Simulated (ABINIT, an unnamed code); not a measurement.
Two runs on PbI2 (P-3m1).

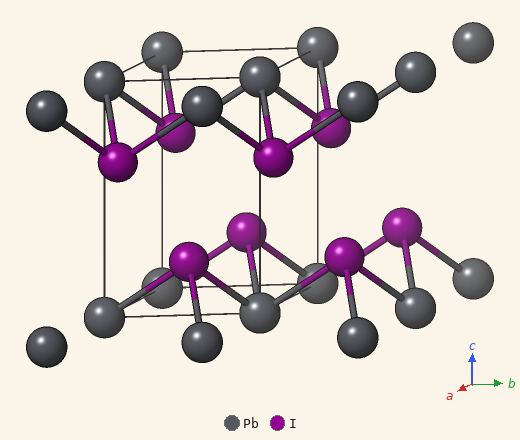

The structure (lead dark grey, iodine purple). Bonds to atoms that aren't drawn are left out. 2×2×1 cells are drawn. Some periodic images of atoms are drawn too.

```xyz
3
Lattice="4.5550 0.0000 0.0000 -2.2775 3.9447 0.0000 0.0000 0.0000 6.9770" Properties=species:S:1:pos:R:3 pbc="T T T"
Pb    0.0000    0.0000    0.0000
I     0.0000    2.6298    1.8489
I     2.2775    1.3149    5.1281
```

The cell and positions come from the Crystallography Open Database and are kept as given unless a step says otherwise. Spin-orbit coupling is left out unless a run names it.

The first (ABINIT, G0W0 on PBE, norm-conserving files, 3×3×2 mesh, 119 bands, screening to 114.3 eV, Godby-Needs plasmon pole) moved the gap on the mesh from 2.23 eV to 2.99 eV.

Q: What gap does the second give (unnamed code, G0W0 on PBE, norm-conserving files, 3×3×2 mesh, 119 bands, screening to 114.29 eV, contour deformation)?

3.05 eV, that is +0.06 eV from the first. These two treatments agree here; that need not hold for other pole counts or grids.

In the G0W0 run levels were corrected at 2 k points alone, so a gap called «on the mesh» is the least over those, and an edge elsewhere would be missed.

The 3×3×2 mesh is coarse for this cell (its supercell is 14 Å along the shortest edge). The RPA ε∞ on it, from the PBE start, is 4.83 and 6.60; such meshes misread the long-range screening, most where the gap is narrow.

Measured cost of this study's runs, whether or not they are used above (PBE, PbI2, 3 atoms), on shared hosts:

| program | run | k-mesh | cutoff | bands | empty bands | screening cutoff | frequencies | hardware | wall time |
| --- | --- | --- | --- | --- | --- | --- | --- | --- | --- |
| unnamed code | G0W0 | 3×3×2 | 925.2 eV | – | 83 | 114.3 eV | contour deformation | 4 threads of Intel Xeon 6975P-C (Granite Rapids) | 6.8 s |

Each time is that of one step. Some steps read the files of earlier runs, which need not all be listed here.

[Paths, hosts, dates, memory and timing lines, banners, echoed tables and standing remarks are left out of the program output.]

[Logs are printed without paths, hosts, clocks, repeated set-up lines and the standing remarks that a program may print on its own settings, such as how far it seeks lower states.]

[Runs of the session that timed out or met a known fault of the program may be left out.]

[Hosts, paths, dates, database ids (printed as entryN), source tags and the programs' standing remarks are cut or masked in the printed files.]

[G0W0 gaps are taken among the corrected bands and points alone; a level outside them can change the order at an edge.]

[Where the unnamed code stands beside ABINIT at settings called matched, ABINIT's density can come from a denser mesh and the files from another edition; pairs whose starting gaps differed by over 0.03 eV were left out, so agreement reads better than it is.]
